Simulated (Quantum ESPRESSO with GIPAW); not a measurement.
# Reading a static ¹³C powder pattern: CHO₂

CHO₂ in the monoclinic space group P2₁/c. The magnetic shielding tensors come from a GIPAW calculation (PBEsol, Quantum ESPRESSO), after the atoms had been relaxed in the given cell. The plot shows what the C site would give in a powder that doesn't spin, from the shielding tensor alone; couplings to other nuclei are left out, and 3.6 ppm of broadening is added. No reference line is used, so all values count from the isotropic shift.

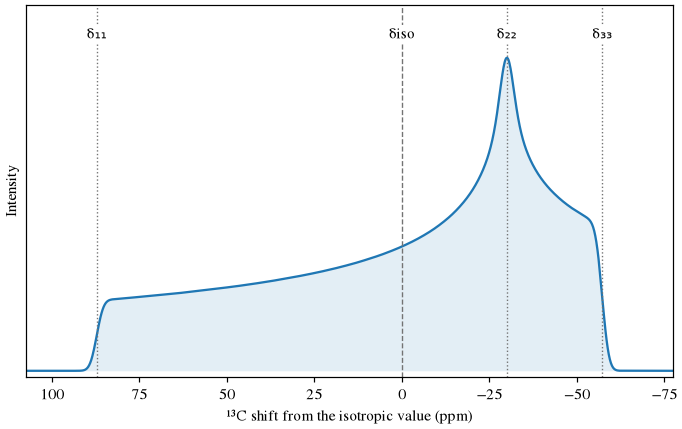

Each C atom has two O and one C at 1.23 to 1.55 Å. The pattern begins at δ₁₁ = 87.2 ppm, peaks at δ₂₂ = −30.0 ppm and ends at δ₃₃ = −57.2 ppm: the shifts with the field along each of the tensor's own axes. The span is 144.4 ppm and the skew −0.62. Fast spinning at the magic angle would gather all this into one line at zero, the mean of the three. The most shielded direction (δ₃₃) stands at right angles to the plane of the three O and C neighbours.

Wall times in the study that this comes from, which may hold more runs than are used here (PBEsol, HCO2, 16 atoms, k-mesh 5×4×5, cutoff 55 Ry), all on 4 MPI ranks of Arm Neoverse V2, shared host:

| program | run | wall time |
| --- | --- | --- |
| Quantum ESPRESSO's pw.x | SCF | 3.7 min |
| Quantum ESPRESSO's gipaw.x | NMR shieldings | 21 min |

Each time is that of one step. Some steps read the files of earlier runs, which need not all be listed here.

[This study's Quantum ESPRESSO runs used a patched development version (8.0dev).]
